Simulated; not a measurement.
# Ca4TlB3: single-point calculation

- system: Ca4TlB3 (I4/mmm, 8 atoms in the cell)
- method: DFT PBE, scalar-relativistic, plane waves, PAW, no spin polarisation

The structure was made by a generator, so it may or may not be a known phase. Figures and captions count atoms from 1; the log counts them from 0 in places.

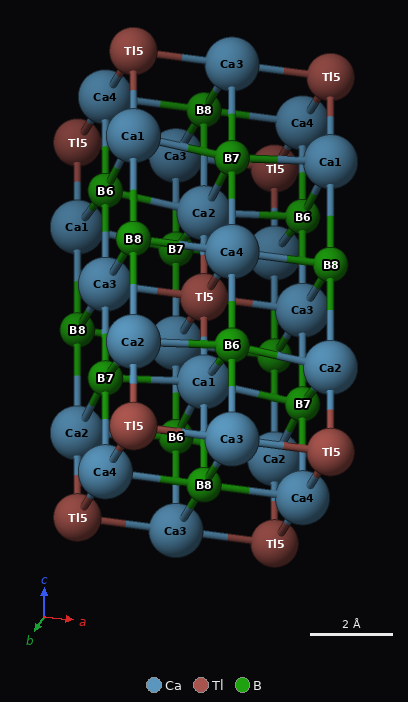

Fig. 1: The structure (ball-and-stick view of the cell 2 times as large as that of the calculation, set on its symmetry axes, seen at an oblique angle; atoms are numbered from 1 in the order of the input). An atom can appear more than once, as a periodic image.

**The input**
```yaml
crystal:
  lattice:
    - [-2.51595154, 2.51595154, 5.19510506]
    - [2.51595154, -2.51595154, 5.19510506]
    - [2.51595154, 2.51595154, -5.19510506]
  atoms:
    - { symbol: Ca, position: [0.77450299, 0.77450299, 0.0] }
    - { symbol: Ca, position: [0.22549701, 0.22549701, 0.0] }
    - { symbol: Ca, position: [0.0, 0.5, 0.5] }
    - { symbol: Ca, position: [0.5, 0.0, 0.5] }
    - { symbol: Tl, position: [0.0, 0.0, 0.0] }
    - { symbol: B, position: [0.25, 0.75, 0.5] }
    - { symbol: B, position: [0.75, 0.25, 0.5] }
    - { symbol: B, position: [0.5, 0.5, 0.0] }
basis:
  ecutwfc: 420
kpoints:
  mp_grid: { grid: [6, 6, 6] }
hamiltonian:
  xc: pbe
scf:
  occupations: { method: gaussian, width: 0.1 }
  lower_state_search: "off"
output:
  forces: true
  stress: true
  eigenvalues: true
```

Run on 1 thread of AMD EPYC (Zen 5), 16 GiB of memory available, shared host.

Launched with:
```bash
dft run input.yaml --threads 1 --pin off --max-ram 2560MiB --backend cpu --events-out ev --progress --plain --runs-dir out
```

**Log**
```
Engine: dft, x86_64-unknown-linux-gnu
Pseudopotentials: kind: paw
Pseudopotential: Ca, paw, valence charge 10, recommended cutoff 420 eV (normal), Ca.paw
Pseudopotential: Tl, paw, valence charge 13, recommended cutoff 420 eV (normal), Tl.paw
Pseudopotential: B, paw, valence charge 3, recommended cutoff 420 eV (normal), B.paw
Functional definition: PBE
  parameter kappa = 0.804
  parameter beta = 0.06672455060314922
  exchange = pbe_x(kappa = kappa, mu = beta*pi^2/3)
  correlation = pbe_c(beta = beta)
Crystal: 8 atoms, lattice volume = 131.540 Å³
Basis set: ecut = 420 eV, 2565 PW (Γ), exchange–correlation on 90×90×90 points (8 copies of the dense FFT grid, shifted against one another)
Bands: 39, of which v1, the nominal top of the filled ones, is band 31 counted from 1 (30 counted from 0)
Symmetry: 16 space group operations
Space group: I4/mmm (ITA 139), of the structure as read, at distance tolerance 5.1e-5 Å
k-points: 30 of 216
Non-local potential: Ca, projectors of the file, l = 0: 3, l = 1: 2, l = 2: 2
Non-local potential: Tl, projectors of the file, l = 0: 2, l = 1: 2, l = 2: 2, l = 3: 1
Non-local potential: B, projectors of the file, l = 0: 2, l = 1: 2, l = 2: 1
PAW form: soft (Blöchl's): semilocal exchange-correlation on the pseudo side does not see the compensation charge
PAW one-centre angular grid: Ca, 110 points (default); XC on 64 Gauss nodes
PAW one-centre angular grid: Tl, 590 points (default); XC on 64 Gauss nodes
PAW one-centre angular grid: B, 110 points (default); XC on 64 Gauss nodes
Initial density: superposition of atomic densities (neutral atoms: chi_scale 0, normalization atom), corrected by the library's trained network
Initial wavefunctions: pseudopotential atomic-orbital guess
Functional: x = pbe(κ = 0.804, μ = 0.2195149727645171), c = pbe(β = 0.06672455060314922)
SCF iter   1: F=—  HF=-19164.536765 eV  |F-HF|=—  |Δ(HF+E_count)|=         —  Δρ=5.84e-3  dr2=9.83e-2  ethr=1.77e-3  ⟨swp⟩=11.1  Hψ=6130  notcnv=0
preconditioner: auto → Kerker (q_TF=auto, 2.407 Å⁻¹)  [metal: Δε(μ)=0.021 eV  Ē_g=14.409 eV  σ=0.100 eV  W_gap=0.11  n_scr=30 (ndim 8)  ℏωp=23.8 eV  f_vac=0.000  D(μ)=7.79/eV (n_scr^D=76)]
SCF iter   2: F=—  HF=-19164.529256 eV  |F-HF|=—  |Δ(HF+E_count)|=   7.51e-3  Δρ=2.99e-3  dr2=2.10e-2  ethr=1.58e-4  ⟨swp⟩=1.0  Hψ=1410  notcnv=0  defer=2
SCF iter   3: F=—  HF=-19164.527342 eV  |F-HF|=—  |Δ(HF+E_count)|=   1.91e-3  Δρ=8.94e-4  dr2=1.47e-3  ethr=3.39e-5  ⟨swp⟩=1.9  Hψ=1229  notcnv=0  defer=2
SCF iter   4: F=—  HF=-19164.527380 eV  |F-HF|=—  |Δ(HF+E_count)|=   3.76e-5  Δρ=1.91e-4  dr2=9.28e-5  ethr=2.37e-6  ⟨swp⟩=2.6  Hψ=1624  notcnv=0  defer=2
SCF iter   5: F=—  HF=-19164.527331 eV  |F-HF|=—  |Δ(HF+E_count)|=   4.82e-5  Δρ=6.11e-5  dr2=9.04e-6  ethr=1.50e-7  ⟨swp⟩=2.2  Hψ=1924  notcnv=0  defer=2
SCF iter   6: F=—  HF=-19164.527331 eV  |F-HF|=—  |Δ(HF+E_count)|=   9.26e-7  Δρ=1.28e-5  dr2=4.46e-7  ethr=1.46e-8  ⟨swp⟩=2.5  Hψ=1913  notcnv=0  defer=2
SCF iter   7: F=-19164.527330 eV  HF=-19164.527330 eV  |F-HF|=1.82e-9  |Δ(HF+E_count)|=   2.91e-8  Δρ=1.84e-6  dr2=5.07e-9  ethr=1.61e-10  ⟨swp⟩=9.2  Hψ=4782  notcnv=0
SCF 1 converged in 7 iterations: F = -19164.527330 eV  dr2 = 5.07e-9
  greatest PAW one-centre occupation: 0.996 electrons in one spin orbital (limit 2), on the Ca atom at site 3 (counted from 0), in its partial waves of l = 0
SCF converged after 7 iterations
Free energy (F): -19164.527330 eV
Harris-Foulkes:  -19164.527330 eV  (|F-HF|=1.82e-9)
Internal energy: -19164.490751 eV  (E = F + TS)
E sigma→0 (E₀):  -19164.509041 eV
Entropy (-TS):   -0.036580 eV (-4.572 meV/atom)
Fermi energy:    10.499252 eV
--- Per-component energies (eV) ---
  E_band       = -363.200444
  E_kinetic    = 1612.269324
  E_local      = -3817.793752  (includes V_loc(G=0)·N_el)
  E_nonlocal   = 622.406329
  E_hartree    = 1355.720433
  E_xc         = -885.035208
  E_vxc        = -953.610884  (∫ρ·V_xc dr)
  E_paw        = -13833.545059  (= ΣΔE_a)
  E_vpaw       = -537.911382  (= ΣTr[D̂ρ^β])
  E_aug_tail   = 0.000001  (compensation charges beyond the density's cutoff)
  E_ewald      = -4218.512819
  E_smearing   = -0.036580  (= −TS)
  E_closure    = 0.000000  (closes the sum)
  Σ components = -19164.527330   (vs F -19164.527330, Δ=0.00e0)
--- Forces (eV/Å), atoms counted from 1 ---
  atom   1  Ca    -0.00000000     0.00000000    -6.93134201
  atom   2  Ca     0.00000000     0.00000000     6.93134201
  atom   3  Ca     0.00000000    -0.00000000    -0.00000000
  atom   4  Ca    -0.00000000     0.00000000     0.00000000
  atom   5  Tl    -0.00000000     0.00000000     0.00000000
  atom   6  B      0.00000000     0.00000000    -0.00000000
  atom   7  B     -0.00000000     0.00000000     0.00000000
  atom   8  B     -0.00000000    -0.00000000     0.00000000
  max |Σ_I F_I| component: 3.55e-15 eV/Å
--- Stress (GPa, compression-positive) ---
       39.373293       0.000000      -0.000000
        0.000000      39.373293      -0.000000
       -0.000000      -0.000000      41.765347
  P = ⅓ Tr σ = 40.1706 GPa (401.706 kbar)
--- Band table (eV; the first three rows and the last of 30) ---
  k-point 0: bands = ["-29.1132", "-29.0463", "-28.9846", "-28.9558", "-10.9533", "-10.6920", "-10.6920", "-10.6870", "-10.2658", "-10.2658", "-10.0431", "-10.0431", "-10.0019", "-9.9849", "-9.9849", "-9.9818", "-3.3631", "-3.3355", "-3.3355", "-3.1827", "-3.1437", "1.7052", "4.1699", "5.1501", "5.3331", "9.0162", "9.6975", "9.6975", "9.7812", "9.7812", "10.1549", "11.0736", "11.8183", "12.3022", "12.3022", "13.4564", "13.4564", "13.7468", "14.1169"]
  k-point 1: bands = ["-29.1053", "-29.0505", "-28.9802", "-28.9586", "-10.9911", "-10.7509", "-10.7177", "-10.6687", "-10.3222", "-10.2181", "-10.1018", "-10.0618", "-10.0261", "-9.9846", "-9.9717", "-9.9672", "-3.3182", "-3.3166", "-3.1759", "-3.1062", "-3.1007", "2.0999", "4.3958", "5.2919", "5.4193", "8.6923", "8.8982", "9.1185", "9.9113", "9.9298", "10.4066", "10.6216", "11.3538", "11.7645", "12.0329", "12.6133", "12.7007", "13.5338", "14.2733"]
  k-point 2: bands = ["-29.0894", "-29.0590", "-28.9716", "-28.9643", "-11.1053", "-10.8354", "-10.7787", "-10.6245", "-10.4096", "-10.2252", "-10.1858", "-10.1598", "-10.0139", "-9.9585", "-9.9229", "-9.9076", "-3.2831", "-3.2791", "-3.0272", "-2.9619", "-2.7855", "3.1277", "4.8551", "5.5905", "5.5912", "7.6246", "7.8460", "8.8226", "9.4669", "10.1465", "10.2650", "10.4067", "10.4698", "11.0057", "11.1632", "11.2558", "11.5714", "14.7249", "14.9186"]
  k-point 29: bands = ["-29.0805", "-29.0725", "-28.9913", "-28.9558", "-10.9907", "-10.7160", "-10.7160", "-10.5902", "-10.1993", "-10.1993", "-10.0700", "-10.0700", "-10.0561", "-9.9987", "-9.9987", "-9.9951", "-3.3638", "-3.3429", "-3.3429", "-3.1999", "-3.1430", "2.3562", "3.8949", "4.5874", "4.9117", "9.3144", "9.3144", "9.6119", "10.2026", "11.6138", "11.7524", "11.7524", "11.8558", "11.8558", "12.2576", "12.2576", "12.6677", "12.6677", "12.6703"]
```

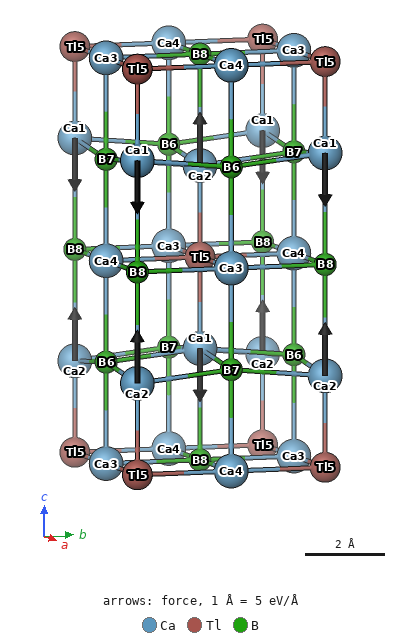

Fig. 2: Forces on the atoms as black arrows (ball-and-stick view of the cell 2 times as large as that of the calculation, set on its symmetry axes, seen slightly off an axis; atoms are numbered from 1 in the order of the input). The largest act on Ca1, Ca2 (6.93 eV/Å). The geometry is not a stationary point of this energy.

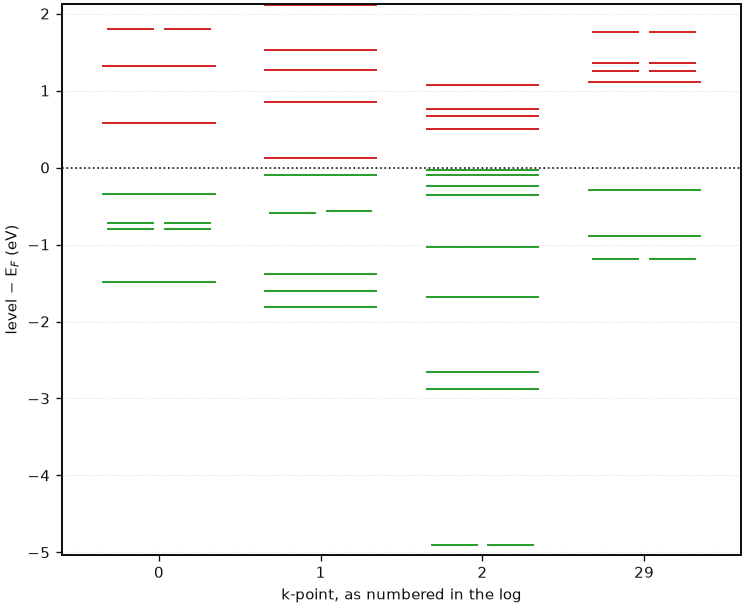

Fig. 3: Kohn–Sham levels near the Fermi level (dotted) at the few k-points that the log prints; levels within 0.02 eV of each other stand side by side. The system is metallic on the full mesh.

**Key numbers**

- outcome: converged
- space group (tolerance 0.01 Å): I4/mmm (139)
- electrons treated: 62
- free energy: −19164.5273 eV
- Fermi energy: 10.499 eV
- gap on the k-point mesh: none (metallic)
- pressure: 40.17 GPa
- largest force (length of the vector): 6.931 eV/Å
- wall time: 3.1 s
- peak memory: 0.51 GiB

Spin–orbit coupling is left out, which matters for Tl. The cell is under a pressure of 40 GPa at this level, so it is not at its equilibrium volume.
